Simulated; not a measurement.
**BSiNH+ (triplet): correlated methods under varied settings**

Aim: run BSiNH+ (triplet) at one geometry under a spread of methods and options, and see what each costs and gives.

Method: the settings change from run to run; program: unnamed code, Gaussian basis.

22 further runs of the same task are left out: 10 that didn't finish, 12 set aside as unsound or not needed.

## 1. The system

The geometry is a PBE0/def2-TZVP stationary point (not a proven minimum) of the parent state, kept for this charge and spin.

4 atoms, charge 1, spin multiplicity 3.

Atoms are counted from 1 here; the program's logs count them from 0.

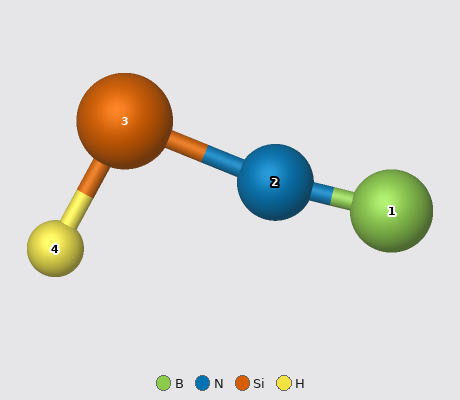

The structure; boron green, nitrogen blue, silicon orange, hydrogen yellow; atoms are numbered from 1 in the order of the file.

## 2. CCSDT/STO-3G

in.yaml reads:

```yaml
crystal:
  periodic: [false, false, false]
  atoms:
    - {symbol: B, position_ang: [0.000000, 0.016116, 1.931055]}
    - {symbol: N, position_ang: [0.000000, 0.074561, 0.673291]}
    - {symbol: Si, position_ang: [0.000000, -0.093854, -1.030677]}
    - {symbol: H, position_ang: [0.000000, 1.406192, -1.349441]}
basis:
  gaussian: {orbitals: STO-3G}
total_charge: 1
magnetization: {spin_polarized: true, initial_magnetization: 2}
hamiltonian: {xc: {name: r2SCAN}}
correlation: {method: ccsdt, electrons: all}
```

On the command line:

```sh
$ dft run in.yaml --threads 1 --pin off --events-out ev --progress --plain --max-ram 2393MiB
```

Output:

```text
Functional definition: r2SCAN
  name "r2SCAN"
  cite "Furness, Kaplan, Ning, Perdew & Sun, J. Phys. Chem. Lett. 11, 8208 (2020) doi:10.1021/acs.jpclett.0c02405"
  cite "Furness, Kaplan, Ning, Perdew & Sun, J. Phys. Chem. Lett. 11, 9248 (2020) doi:10.1021/acs.jpclett.0c03077"
  parent r2scan
  parameter k0 = 0.174
  parameter k1 = 0.065
  parameter a1 = 4.9479
  exchange = r2scan_x(k0 = k0, k1 = k1, a1 = a1)
  correlation = r2scan_c
348 factors; integrals over basis functions are off by at most 2.7e-8 eV
mean field evaluation 1: about -9919.2039 eV, gradient 3.7e1 eV
mean field evaluation 2: about -9919.1784 eV, gradient 3.7e1 eV
mean field evaluation 4: about -9926.2458 eV, gradient 1.6e1 eV
mean field evaluation 8: about -9929.0642 eV, gradient 1.2e-1 eV
mean field evaluation 16: about -9929.0527 eV, gradient 1.1e-4 eV
mean field evaluation 32: about -9871.8782 eV, gradient 3.1e1 eV
mean field -9929.05270164 eV, -364.8859566316 hartree, gradient 1.5e-6 eV, S^2 2.023245; 1 other end points of the search recorded, 0 dependent functions left out
reference -9904.50223639 eV, -363.9837436744 hartree; 14, 12 occupied and 6, 8 virtual orbitals, 348 factors
second order -4.05460710 eV of doubles, -0.30355474 eV of singles
cycle   1  -4.07189591 eV  change    2.6e-1 eV  update   1.4e-1
cycle   2  -4.51049071 eV  change   -4.4e-1 eV  update   9.3e-2
cycle   3  -4.76063965 eV  change   -2.5e-1 eV  update   2.9e-2
cycle   4  -4.83261356 eV  change   -7.2e-2 eV  update   1.6e-2
cycle   5  -4.83425709 eV  change   -1.6e-3 eV  update   9.6e-3
cycle   6  -4.84235847 eV  change   -8.1e-3 eV  update   4.6e-3
cycle   7  -4.85324612 eV  change   -1.1e-2 eV  update   2.7e-3
cycle   8  -4.85053614 eV  change    2.7e-3 eV  update   1.3e-3
cycle   9  -4.84945660 eV  change    1.1e-3 eV  update   8.0e-4
cycle  10  -4.85088254 eV  change   -1.4e-3 eV  update   5.4e-4
cycle  11  -4.85076377 eV  change    1.2e-4 eV  update   2.3e-4
cycle  12  -4.85077228 eV  change   -8.5e-6 eV  update   1.2e-4
cycle  13  -4.85078718 eV  change   -1.5e-5 eV  update   6.9e-5
cycle  14  -4.85075422 eV  change    3.3e-5 eV  update   4.4e-5
cycle  15  -4.85078777 eV  change   -3.4e-5 eV  update   2.5e-5
cycle  16  -4.85082055 eV  change   -3.3e-5 eV  update   1.6e-5
cycle  17  -4.85082039 eV  change    1.5e-7 eV  update   1.0e-5
cycle  18  -4.85082775 eV  change   -7.4e-6 eV  update   5.2e-6
cycle  19  -4.85082816 eV  change   -4.1e-7 eV  update   2.8e-6
cycle  20  -4.85082925 eV  change   -1.1e-6 eV  update   1.5e-6
Total energy: -9909.35306564 eV, -364.1620083615 hartree
```

Run time: 7 s. Hardware: 1 thread of Arm Neoverse V1, shared host.

From the report: ⟨S²⟩ of the determinant 2.023 (pure triplet: 2.00); correlation -4.8508 eV; T1 0.016; largest double amplitude 0.09. The orbitals are Kohn-Sham ones, so correlation energy and T1 don't compare with those on Hartree-Fock orbitals.

## 3. BCCD(T) on ROHF/STO-3G

in.yaml: that of step 2 with these lines changed.

```diff
@@ -10,4 +10,5 @@
 total_charge: 1
-magnetization: {spin_polarized: true, initial_magnetization: 2}
-hamiltonian: {xc: {name: r2SCAN}}
-correlation: {method: ccsdt, electrons: all}
+magnetization: {spin_polarized: false, initial_magnetization: 2}
+correlation: {method: bccd_t, electrons: all, diis_vectors: 4}
+accuracy: high
+output: {forces: true}
```

Launched as before.

Output:

```text
Functional definition: HF
  name "HF"
  cite "Fock, Z. Phys. 61, 126 (1930) doi:10.1007/BF01340294"
  parent pbe
  exchange = exact_x
  correlation = 0
352 factors; integrals over basis functions are off by at most 9.6e-9 eV
mean field evaluation 1: about -9898.5180 eV, gradient 3.8e1 eV
mean field evaluation 2: about -9898.5561 eV, gradient 3.8e1 eV
mean field evaluation 4: about -9904.5046 eV, gradient 3.3e0 eV
mean field evaluation 8: about -9904.6884 eV, gradient 2.6e-1 eV
mean field evaluation 16: about -9904.6827 eV, gradient 2.1e-8 eV
mean field evaluation 32: about -9902.8325 eV, gradient 3.5e-7 eV
mean field evaluation 64: about -9904.3382 eV, gradient 1.6e0 eV
mean field evaluation 96: about -9902.1263 eV, gradient 8.5e0 eV
mean field evaluation 128: about -9899.7750 eV, gradient 2.5e0 eV
mean field evaluation 160: about -9896.9242 eV, gradient 6.6e0 eV
mean field evaluation 192: about -9898.7016 eV, gradient 7.4e0 eV
mean field evaluation 224: about -9904.6827 eV, gradient 2.1e-2 eV
mean field evaluation 256: about -9901.3655 eV, gradient 8.9e0 eV
mean field evaluation 288: about -9900.5833 eV, gradient 1.9e0 eV
mean field -9904.68272802 eV, -363.9903766197 hartree, gradient 2.1e-8 eV, S^2 2.000000; 7 other end points of the search recorded, 0 dependent functions left out
mean field evaluation 320: about -9898.4359 eV, gradient 2.9e1 eV
mean field evaluation 352: about -9902.8181 eV, gradient 5.0e0 eV
determinant -9904.68272802 eV, -363.9903766197 hartree, with singles and doubles -9909.06089858 eV, -364.1512714201 hartree
determinant -9902.83254888 eV, -363.9223837903 hartree, with singles and doubles -9906.34510797 eV, -364.0514679559 hartree
determinant -9901.79916462 eV, -363.8844076191 hartree, with singles and doubles -9906.05778828 eV, -364.0409091522 hartree
reference -9904.68272802 eV, -363.9903766197 hartree; 14, 12 occupied and 6, 8 virtual orbitals, 352 factors
second order -3.72958915 eV of doubles, -0.06698996 eV of singles
cycle   1  -4.35347087 eV  change    2.5e-2 eV  update   3.3e-2
cycle   2  -4.33149483 eV  change    2.2e-2 eV  update   1.0e-2
cycle   3  -4.33568650 eV  change   -4.2e-3 eV  update   3.6e-3
cycle   4  -4.33028778 eV  change    5.4e-3 eV  update   2.1e-3
cycle   5  -4.33017241 eV  change    1.2e-4 eV  update   8.9e-4
cycle   6  -4.33050820 eV  change   -3.4e-4 eV  update   5.5e-4
cycle   7  -4.33019080 eV  change    3.2e-4 eV  update   3.2e-4
cycle   8  -4.33026972 eV  change   -7.9e-5 eV  update   1.8e-4
cycle   9  -4.33009590 eV  change    1.7e-4 eV  update   1.1e-4
cycle  10  -4.33012096 eV  change   -2.5e-5 eV  update   5.9e-5
cycle  11  -4.33010237 eV  change    1.9e-5 eV  update   3.6e-5
cycle  12  -4.33010511 eV  change   -2.7e-6 eV  update   1.9e-5
cycle  13  -4.33011512 eV  change   -1.0e-5 eV  update   1.2e-5
cycle  14  -4.33011513 eV  change   -2.3e-9 eV  update   6.5e-6
cycle  15  -4.33011729 eV  change   -2.2e-6 eV  update   4.1e-6
cycle  16  -4.33011407 eV  change    3.2e-6 eV  update   2.2e-6
cycle  17  -4.33011379 eV  change    2.8e-7 eV  update   1.1e-6
cycle  18  -4.33011255 eV  change    1.2e-6 eV  update   6.0e-7
cycle  19  -4.33011253 eV  change    2.2e-8 eV  update   2.2e-7
cycle  20  -4.33011264 eV  change   -1.1e-7 eV  update   1.5e-7
cycle  21  -4.33011269 eV  change   -5.4e-8 eV  update   8.7e-8
cycle  22  -4.33011266 eV  change    2.8e-8 eV  update   6.2e-8
cycle  23  -4.33011271 eV  change   -4.8e-8 eV  update   4.2e-8
cycle  24  -4.33011191 eV  change    8.0e-7 eV  update   1.2e-7
cycle  25  -4.33011189 eV  change    1.8e-8 eV  update   4.9e-8
cycle  26  -4.33011181 eV  change    7.5e-8 eV  update   2.3e-8
cycle  27  -4.33011180 eV  change    1.1e-8 eV  update   1.1e-8
cycle  28  -4.33011181 eV  change   -3.5e-9 eV  update   5.1e-9
cycle  29  -4.33011181 eV  change   -1.3e-9 eV  update   2.6e-9
cycle  30  -4.33011181 eV  change  -6.5e-10 eV  update   1.3e-9
perturbative correction -0.29507258 eV, -0.0108437171 hartree
the calculation of the forces begins
Total energy: -9909.30791240 eV, -364.1603490107 hartree
Atom 0 at     0.000000     0.016116     1.931055 Å, force     0.000000    -0.121600     2.721865 eV/Å
Atom 1 at     0.000000     0.074561     0.673291 Å, force     0.000000    -0.668459    -4.133323 eV/Å
Atom 2 at     0.000000    -0.093854    -1.030677 Å, force    -0.000000     1.480291     1.999686 eV/Å
Atom 3 at     0.000000     1.406192    -1.349441 Å, force     0.000000    -0.690232    -0.588227 eV/Å
Dipole moment:     0.000000    -0.107363    -0.339055 e Å
```

It took 3.6 s on 1 thread of Arm Neoverse V1, shared host.

From the report: correlation -4.6252 eV; largest double amplitude 0.08.

## 4. CCSD(T) on UHF/def2-SVP

in.yaml reads:

```yaml
crystal:
  periodic: [false, false, false]
  atoms:
    - {symbol: B, position_ang: [0.000000, 0.016116, 1.931055]}
    - {symbol: N, position_ang: [0.000000, 0.074561, 0.673291]}
    - {symbol: Si, position_ang: [0.000000, -0.093854, -1.030677]}
    - {symbol: H, position_ang: [0.000000, 1.406192, -1.349441]}
basis:
  gaussian: {orbitals: def2-SVP}
total_charge: 1
magnetization: {spin_polarized: true, initial_magnetization: 2}
correlation: {method: ccsd_t, electrons: all}
accuracy: high
scf: {omitted_lower_state_checks: [cluster_reference]}
```

The command is unchanged.

Output:

```text
Functional definition: HF
  name "HF"
  cite "Fock, Z. Phys. 61, 126 (1930) doi:10.1007/BF01340294"
  parent pbe
  exchange = exact_x
  correlation = 0
these checks for a lower state are left out or cut short: cluster_reference
1027 factors; integrals over basis functions are off by at most 3.9e-9 eV
mean field evaluation 1: about -10007.5681 eV, gradient 4.5e1 eV
mean field evaluation 2: about -10007.6573 eV, gradient 4.5e1 eV
mean field evaluation 4: about -10017.1489 eV, gradient 3.9e0 eV
mean field evaluation 8: about -10017.4050 eV, gradient 3.4e-1 eV
mean field evaluation 16: about -10017.4106 eV, gradient 3.0e-6 eV
mean field evaluation 32: about -10013.3857 eV, gradient 4.2e-7 eV
mean field evaluation 64: about -10014.8374 eV, gradient 5.3e-1 eV
mean field evaluation 96: about -10011.7258 eV, gradient 9.2e0 eV
mean field evaluation 128: about -10014.7999 eV, gradient 6.2e0 eV
mean field -10017.41064864 eV, -368.1330512927 hartree, gradient 6.7e-8 eV, S^2 2.046542; 10 other end points of the search recorded, 0 dependent functions left out
reference -10017.41064864 eV, -368.1330512927 hartree; 14, 12 occupied and 37, 39 virtual orbitals, 1027 factors
second order -7.45083476 eV of doubles, -0.00000000 eV of singles
cycle   1  -7.58496905 eV  change   -1.3e-1 eV  update   9.4e-2
cycle   2  -7.88493885 eV  change   -3.0e-1 eV  update   3.5e-2
cycle   3  -7.99765989 eV  change   -1.1e-1 eV  update   2.3e-2
cycle   4  -7.99854454 eV  change   -8.8e-4 eV  update   8.7e-3
cycle   5  -8.00162702 eV  change   -3.1e-3 eV  update   5.2e-3
cycle   6  -8.00472509 eV  change   -3.1e-3 eV  update   2.4e-3
cycle   7  -8.00473237 eV  change   -7.3e-6 eV  update   1.3e-3
cycle   8  -8.00492085 eV  change   -1.9e-4 eV  update   5.6e-4
cycle   9  -8.00483696 eV  change    8.4e-5 eV  update   2.3e-4
cycle  10  -8.00477387 eV  change    6.3e-5 eV  update   1.0e-4
cycle  11  -8.00482825 eV  change   -5.4e-5 eV  update   4.7e-5
cycle  12  -8.00480914 eV  change    1.9e-5 eV  update   2.2e-5
cycle  13  -8.00482237 eV  change   -1.3e-5 eV  update   8.0e-6
cycle  14  -8.00482021 eV  change    2.2e-6 eV  update   4.0e-6
cycle  15  -8.00481715 eV  change    3.1e-6 eV  update   1.4e-6
cycle  16  -8.00481741 eV  change   -2.6e-7 eV  update   7.4e-7
cycle  17  -8.00481752 eV  change   -1.1e-7 eV  update   3.1e-7
cycle  18  -8.00481745 eV  change    6.7e-8 eV  update   1.5e-7
cycle  19  -8.00481751 eV  change   -5.6e-8 eV  update   7.2e-8
cycle  20  -8.00481751 eV  change   -2.4e-9 eV  update   3.5e-8
cycle  21  -8.00481726 eV  change    2.5e-7 eV  update   8.9e-8
cycle  22  -8.00481726 eV  change  -6.5e-11 eV  update   2.8e-8
cycle  23  -8.00481724 eV  change    1.9e-8 eV  update   9.8e-9
cycle  24  -8.00481724 eV  change    4.5e-9 eV  update   4.5e-9
cycle  25  -8.00481724 eV  change   6.9e-11 eV  update   2.1e-9
perturbative correction -0.35900625 eV, -0.0131932364 hartree
Total energy: -10025.77447213 eV, -368.4404161367 hartree
Checks for a lower state left out: cluster_reference
```

Wall time 12 s (1 thread of Arm Neoverse V1, shared host).

From the report: ⟨S²⟩ of the determinant 2.047 (pure triplet: 2.00); correlation -8.3638 eV; T1 0.018; largest double amplitude 0.05.

## 5. HF/6-31G

in.yaml: that of step 4 with these lines changed.

```diff
@@ -8,7 +8,6 @@
 basis:
-  gaussian: {orbitals: def2-SVP}
+  gaussian: {orbitals: 6-31G}
 total_charge: 1
 magnetization: {spin_polarized: true, initial_magnetization: 2}
-correlation: {method: ccsd_t, electrons: all}
-accuracy: high
-scf: {omitted_lower_state_checks: [cluster_reference]}
+hamiltonian: {xc: hf}
+output: {orbitals: {seedname: orbitals}}
```

Same command.

Output:

```text
Functional definition: HF
  name "HF"
  cite "Fock, Z. Phys. 61, 126 (1930) doi:10.1007/BF01340294"
  parent pbe
  exchange = exact_x
  correlation = 0
430 factors; integrals over basis functions are off by at most 2.1e-4 eV
mean field evaluation 1: about -10009.7743 eV, gradient 4.5e1 eV
mean field evaluation 2: about -10009.8801 eV, gradient 4.5e1 eV
mean field evaluation 4: about -10019.2377 eV, gradient 3.6e0 eV
mean field evaluation 8: about -10019.4783 eV, gradient 4.7e-1 eV
mean field evaluation 16: about -10019.4870 eV, gradient 2.6e-5 eV
mean field evaluation 32: about -10012.0873 eV, gradient 2.5e1 eV
mean field evaluation 64: about -10015.7742 eV, gradient 3.4e0 eV
mean field evaluation 96: about -10015.9890 eV, gradient 4.8e0 eV
mean field evaluation 128: about -10015.5049 eV, gradient 1.5e-5 eV
mean field -10019.48698631 eV, -368.2093552946 hartree, gradient 2.5e-5 eV, S^2 2.048287; 3 other end points of the search recorded, 0 dependent functions left out
reference -10019.48698631 eV, -368.2093552946 hartree; 14, 12 occupied and 19, 21 virtual orbitals, 430 factors
Total energy: -10019.48698631 eV, -368.2093552946 hartree
```

Wall time 0.79 s (1 thread of Arm Neoverse V1, shared host).

From the report: ⟨S²⟩ of the determinant 2.048 (pure triplet: 2.00).

## 6. BCCD on ROHF/cc-pVDZ

in.yaml: that of step 5 with these lines changed.

```diff
@@ -8,6 +8,7 @@
 basis:
-  gaussian: {orbitals: 6-31G}
+  gaussian: {orbitals: cc-pVDZ}
 total_charge: 1
-magnetization: {spin_polarized: true, initial_magnetization: 2}
-hamiltonian: {xc: hf}
-output: {orbitals: {seedname: orbitals}}
+magnetization: {spin_polarized: false, initial_magnetization: 2}
+correlation: {method: bccd, electrons: outside_noble_gas, diis_vectors: 4}
+scf: {lower_state_search: light}
+output: {forces: true}
```

Launched as before.

Output:

```text
Functional definition: HF
  name "HF"
  cite "Fock, Z. Phys. 61, 126 (1930) doi:10.1007/BF01340294"
  parent pbe
  exchange = exact_x
  correlation = 0
497 factors; integrals over basis functions are off by at most 1.2e-3 eV
mean field evaluation 1: about -10011.8477 eV, gradient 6.1e1 eV
mean field evaluation 2: about -10011.9255 eV, gradient 6.1e1 eV
mean field evaluation 4: about -10020.9746 eV, gradient 1.0e1 eV
mean field evaluation 8: about -10021.4639 eV, gradient 1.3e0 eV
mean field evaluation 16: about -10021.4951 eV, gradient 1.3e-6 eV
mean field evaluation 32: about -10018.9863 eV, gradient 2.3e0 eV
mean field evaluation 64: about -10020.5624 eV, gradient 3.8e0 eV
mean field evaluation 96: about -10019.0406 eV, gradient 1.4e-1 eV
mean field evaluation 128: about -10017.7786 eV, gradient 3.5e-2 eV
mean field evaluation 160: about -10013.9680 eV, gradient 3.4e1 eV
mean field evaluation 192: about -10017.5533 eV, gradient 9.0e-1 eV
mean field evaluation 224: about -10013.9356 eV, gradient 4.4e0 eV
mean field evaluation 256: about -10017.7786 eV, gradient 2.7e-2 eV
mean field evaluation 288: about -10016.5932 eV, gradient 3.9e-2 eV
mean field evaluation 320: about -10010.5428 eV, gradient 1.7e1 eV
mean field evaluation 352: about -10012.5149 eV, gradient 4.7e1 eV
mean field evaluation 384: about -10021.4951 eV, gradient 8.2e-3 eV
mean field evaluation 416: about -10016.5929 eV, gradient 8.5e-2 eV
mean field evaluation 448: about -10017.7786 eV, gradient 3.8e-2 eV
mean field evaluation 480: about -10014.0087 eV, gradient 1.2e-3 eV
mean field evaluation 512: about -10014.0645 eV, gradient 3.4e0 eV
mean field -10021.49507177 eV, -368.2831510740 hartree, gradient 1.4e-6 eV, S^2 2.000000; 5 other end points of the search recorded, 0 dependent functions left out
mean field evaluation 544: about -10021.4106 eV, gradient 3.9e0 eV
mean field evaluation 576: about -10018.2239 eV, gradient 1.3e0 eV
mean field evaluation 608: about -10011.5364 eV, gradient 3.0e1 eV
determinant -10021.49507177 eV, -368.2831510740 hartree, with singles and doubles -10029.36891458 eV, -368.5725094604 hartree
determinant -10019.04100520 eV, -368.1929657911 hartree, with singles and doubles -10026.41503614 eV, -368.4639564300 hartree
7 core orbitals not correlated: weight in the atoms' cores, before any rotation towards them, 1.000 or more for the frozen orbitals, at most 0.000 for the correlated occupied ones
reference -10021.49507177 eV, -368.2831510740 hartree; 7, 5 occupied and 37, 39 virtual orbitals, 497 factors
second order -7.20573383 eV of doubles, -0.07785504 eV of singles
cycle   1  -7.84739296 eV  change    2.6e-2 eV  update   2.1e-2
cycle   2  -7.85658860 eV  change   -9.2e-3 eV  update   8.2e-3
cycle   3  -7.85648470 eV  change    1.0e-4 eV  update   4.2e-3
cycle   4  -7.85183371 eV  change    4.7e-3 eV  update   2.5e-3
cycle   5  -7.85312073 eV  change   -1.3e-3 eV  update   1.4e-3
cycle   6  -7.85337703 eV  change   -2.6e-4 eV  update   6.2e-4
cycle   7  -7.85332406 eV  change    5.3e-5 eV  update   3.1e-4
cycle   8  -7.85355903 eV  change   -2.3e-4 eV  update   1.8e-4
cycle   9  -7.85349317 eV  change    6.6e-5 eV  update   8.7e-5
cycle  10  -7.85347792 eV  change    1.5e-5 eV  update   4.7e-5
cycle  11  -7.85346823 eV  change    9.7e-6 eV  update   2.7e-5
cycle  12  -7.85345716 eV  change    1.1e-5 eV  update   1.5e-5
cycle  13  -7.85345952 eV  change   -2.4e-6 eV  update   8.5e-6
cycle  14  -7.85345852 eV  change    1.0e-6 eV  update   3.4e-6
cycle  15  -7.85345922 eV  change   -7.0e-7 eV  update   1.8e-6
cycle  16  -7.85345943 eV  change   -2.1e-7 eV  update   1.0e-6
the calculation of the forces begins
Total energy: -10029.34853119 eV, -368.5717603847 hartree
Atom 0 at     0.000000     0.016116     1.931055 Å, force     0.000000    -0.184082     2.714213 eV/Å
Atom 1 at     0.000000     0.074561     0.673291 Å, force    -0.000000    -0.617026    -4.066991 eV/Å
Atom 2 at     0.000000    -0.093854    -1.030677 Å, force     0.000000     1.093041     2.097474 eV/Å
Atom 3 at     0.000000     1.406192    -1.349441 Å, force    -0.000000    -0.291933    -0.744696 eV/Å
Dipole moment:     0.000000    -0.059161    -0.236467 e Å
```

Wall time 10 s (1 thread of Arm Neoverse V1, shared host).

From the report: correlation -7.8535 eV; largest double amplitude 0.05.

[end of part 1 of 2]
